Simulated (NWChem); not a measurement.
# r2SCAN/pcseg-1 run of C2H2O (ethenone)

What is the vertical ionisation energy of C2H2O (ethenone) at r2SCAN/pcseg-1? 

The calculation is run with NWChem 7.3.0.

**What was measured.**

NIST CCCBDB quotes, for the gas: dipole moment 1.42 D.

How close the calculation comes is told below.

### 1 The system as given

C2H2O has 5 atoms, charge 0, and is taken as a singlet. As SMILES, `C=C=O`. Geometry: relaxed at PBE0-D4/def2-TZVP.

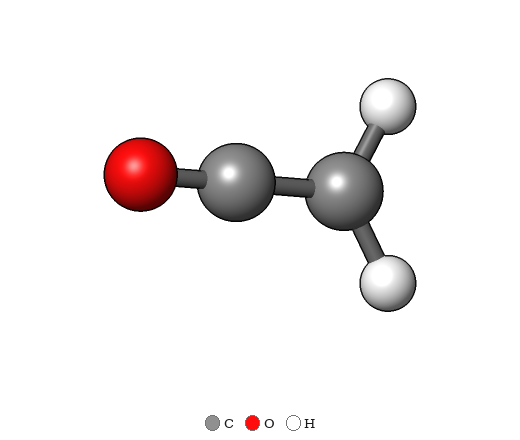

Viewed from a chosen angle; carbon grey, oxygen red, hydrogen white.

### 2 A single-point energy at r2SCAN/pcseg-1

c2h2o.nw

```
start c2h2o
memory stack 880 mb heap 220 mb global 1100 mb
geometry units angstroms noautosym nocenter noautoz
C     -0.361800     0.279000    -0.270700
C      0.535300    -0.429800     0.362500
O      1.329000    -1.057000     0.922700
H     -1.204100    -0.217300    -0.729100
H     -0.248500     1.351400    -0.326800
end
basis spherical bse
* library pcseg-1
end
dft
xc r2scan
grid fine
convergence energy 1e-08
maxiter 100
mulliken
noprint "final vectors analysis"
end
task dft energy
```

On the command line:

```sh
$ nwchem c2h2o.nw > c2h2o.out
```

Log:

```text
[...]
          Wavefunction type:  closed shell.
          No. of atoms     :     5
          No. of electrons :    22
[...]
          Charge           :     0
          Spin multiplicity:     1
[...]
          AO basis - number of functions:    52
[...]
              XC Information
              --------------
                      r^2SCAN Method XC Functional
               r^2SCAN metaGGA Exchange Functional  1.000
                     r^2SCAN Correlation Potential  1.000
[...]
 d= 0,ls=0.0,diis     1   -152.4162609541 -2.11D+02  2.40D-02  5.78D-01     0.9
[...]
 d= 0,ls=0.0,diis    11   -152.4848859563 -7.37D-10  4.10D-07  8.19D-10     6.8
         Total DFT energy =     -152.484885956251
      One electron energy =     -322.409802996275
           Coulomb energy =      131.151458411301
    Exchange-Corr. energy =      -20.016039641199
 Nuclear repulsion energy =       58.789498269921
[...]
      Total Density - Mulliken Population Analysis
     ---------------------------------------------
    Atom       Charge   Shell Charges
 -----------   ------   -------------------------------------------------------
    1 C    6     6.38   1.99  0.71  0.42  2.19  1.05  0.02
    2 C    6     5.74   1.99  0.80  0.33  1.97  0.56  0.10
    3 O    8     8.23   2.00  0.94  0.86  2.90  1.51  0.03
    4 H    1     0.82   0.73  0.07  0.02
    5 H    1     0.82   0.73  0.07  0.02
[...]
```

It took 7.5 s on 1 thread of Intel Xeon Platinum 8259CL at 2.50GHz (Skylake/Cascade Lake), shared host; peak memory 0.11 GiB.

### 3 The doublet cation at the same level

c2h2o.nw

```
start c2h2o
memory 2200 mb
charge 1

geometry units atomic noautosym nocenter noautoz
   C     -0.68370291     0.52723359    -0.51154886
   C      1.01157039    -0.81220429     0.68502572
   O      2.51144602    -1.99744051     1.74365030
   H     -2.27541923    -0.41063749    -1.37779932
   H     -0.46959694     2.55377588    -0.61756250
end

basis "ao basis" spherical bse
   * library pcseg-1
end

dft
   xc r2scan
   mult 2
   grid fine
   convergence energy 1e-08
   maxiter 100
   mulliken
   print low
end

task dft energy
```

On the command line:

```sh
$ nwchem c2h2o.nw > c2h2o.out
```

Log:

```text
[...]
 d= 0,ls=0.0,diis     1   -151.9438199490 -2.11D+02  2.73D-02  4.14D-01     1.1
[...]
 d= 0,ls=0.0,diis    13   -152.1271983860 -5.42D-09  8.07D-07  1.36D-09    18.6
[...]
         Total DFT energy =     -152.127198385991
      One electron energy =     -315.410841146479
           Coulomb energy =      124.182490788744
    Exchange-Corr. energy =      -19.688342060397
 Nuclear repulsion energy =       58.789494032140
[...]
      Total Density - Mulliken Population Analysis
     ---------------------------------------------
    Atom       Charge   Shell Charges
 -----------   ------   -------------------------------------------------------
    1 C    6     6.02   1.99  0.77  0.45  2.09  0.69  0.02
    2 C    6     5.58   1.99  0.83  0.31  1.97  0.39  0.08
    3 O    8     7.98   2.00  0.97  0.87  2.82  1.29  0.03
    4 H    1     0.71   0.70 -0.01  0.02
    5 H    1     0.71   0.70 -0.01  0.02
[...]
      <S2> =      0.7600 (Exact =     0.7500)
[...]
```

Run time: 20 s. Hardware: 1 thread of Intel Xeon Platinum 8259CL at 2.50GHz (Skylake/Cascade Lake), shared host; peak memory 0.11 GiB.

### 4 Outcome

Level: r2SCAN/pcseg-1.

```
                                          quantity          value
                       singlet C2H2O: total energy  -152.48489 Eh
                      singlet C2H2O: dipole moment         1.45 D
                      doublet cation: total energy  -152.12720 Eh
                              doublet cation: ⟨S²⟩          0.760
vertical ionisation energy (to the doublet cation)       9.733 eV
```

What this shows: The vertical ionisation energy comes to 9.73 eV (939 kJ/mol). Mulliken charges (singlet C2H2O) run from -0.38 on C1 to +0.26 on C2. At r2SCAN/pcseg-1: The measured dipole moment is 1.42 D (NIST CCCBDB); the computed value is 0.03 D (2.1 %) too high. Mulliken charges (doublet cation) run from -0.02 on C1 to +0.42 on C2; they depend strongly on the basis.
